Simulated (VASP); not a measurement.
# Electron bands of Se

Se (space group P3₂21, No. 154); a = 4.355 Å and c = 4.949 Å. These bands were taken from a PBE calculation by VASP (10 × 10 × 8 k-points). Zero is the top of the valence band.

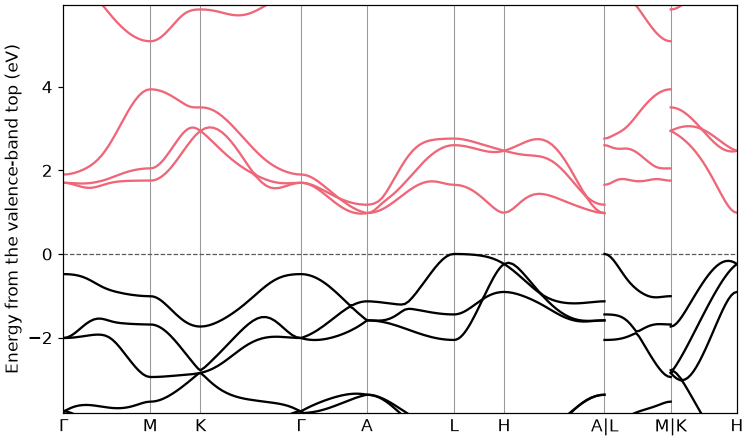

## Read from the plot

1. Where on the path does the valence band peak?
2. Where does the lowest empty state lie?
3. Is the gap on this path direct, and how large is it?

## Answers

1. At L.
2. Between A and Γ (about 9 % of the way from A).
3. Indirect, 0.96 eV; the smallest vertical gap is 1.19 eV.

Gaps from PBE tend to fall short of measured ones, often by a third or more. The run leaves out spin–orbit coupling, which splits some of these bands by up to a few tenths of an eV.

The run (VASP, SCF and bands, PBE, Se, 3 atoms, k-mesh 10×10×8, cutoff 400 eV) took 19 s on 4 MPI ranks of Intel Xeon 6975P-C (Granite Rapids), shared host.
